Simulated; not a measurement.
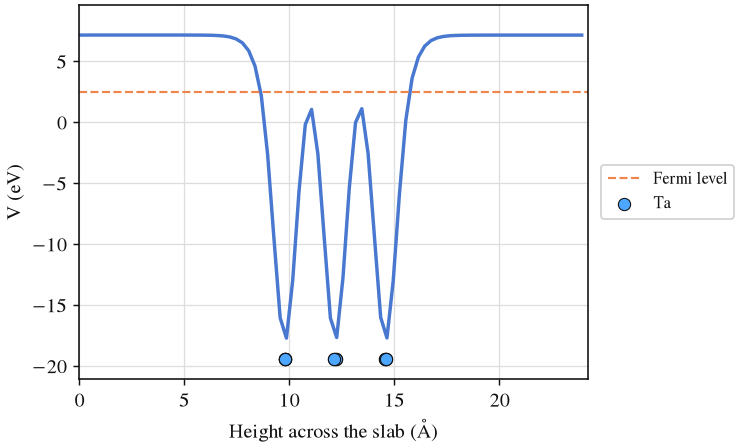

Plane-averaged electrostatic potential energy of an electron across the slab; circles at the bottom mark the heights of the atoms.

This input was run:

```
crystal:
  lattice:
    - [5.9136804077, 0.0, 0.0]
    - [-2.9568402038, 5.1213974629, 0.0]
    - [0.0, 0.0, 24.2175998336]
  atoms:
    - { symbol: Ta, position: [0.3333333333, 0.1666666667, 0.3303382686] }
    - { symbol: Ta, position: [0.3333333333, 0.6666666667, 0.3303382686] }
    - { symbol: Ta, position: [0.8333333333, 0.1666666667, 0.3303382686] }
    - { symbol: Ta, position: [0.8333333333, 0.6666666667, 0.3303382686] }
    - { symbol: Ta, position: [0.5844422813, 0.1672135266, 0.4297454733] }
    - { symbol: Ta, position: [0.5825034225, 0.667941389, 0.4277342602] }
    - { symbol: Ta, position: [0.0844493912, 0.1672106703, 0.4297425711] }
    - { symbol: Ta, position: [0.0824868436, 0.6678822533, 0.4277361799] }
    - { symbol: Ta, position: [-0.1597176662, 0.4274208311, 0.5268680716] }
    - { symbol: Ta, position: [-0.1748340787, -0.0966633634, 0.5282875884] }
    - { symbol: Ta, position: [0.3403097721, 0.4274405852, 0.5268632752] }
    - { symbol: Ta, position: [0.3251785193, -0.0966474997, 0.5282780493] }
basis:
  ecutwfc: 420
kpoints:
  mp_grid: { grid: [4, 4, 1] }
hamiltonian:
  xc: pbe
  dispersion: d3bj
scf:
  occupations: { method: gaussian, width: 0.1 }
output:
  forces: true
  eigenvalues: true
  write_density: true
  volumetric_format: npy
efield:
  axis: 3
  dipole_correction: true
  ramp_width: 0.04
```

Command:
```bash
dft run input.yaml --threads 4 --pin off --max-ram 10240MiB --backend cpu --events-out ev --progress --plain --runs-dir out
```

> Read off the work function of each face.

The work function is 4.71 eV, the same on both faces. The two vacuum levels agree, so the slab has no net dipole along its normal.

> How thick are slab and vacuum?

The outermost atoms are 4.8 Å apart, which leaves 19.4 Å of vacuum in a cell 24.2 Å high.

The atoms aren't at rest in this cell (largest force 0.8 eV/Å), so the relaxed material can differ. Spin-orbit coupling is left out, which matters for Ta.

Time and hardware: a run of the PBE+D3(BJ) single point behind this (12 atoms in its input) needed 19 s on 4 threads of Intel Xeon Platinum 8259CL (Skylake/Cascade Lake), with a peak memory of 1.7 GiB. The host was shared, so the time is rough. The program was a development build.
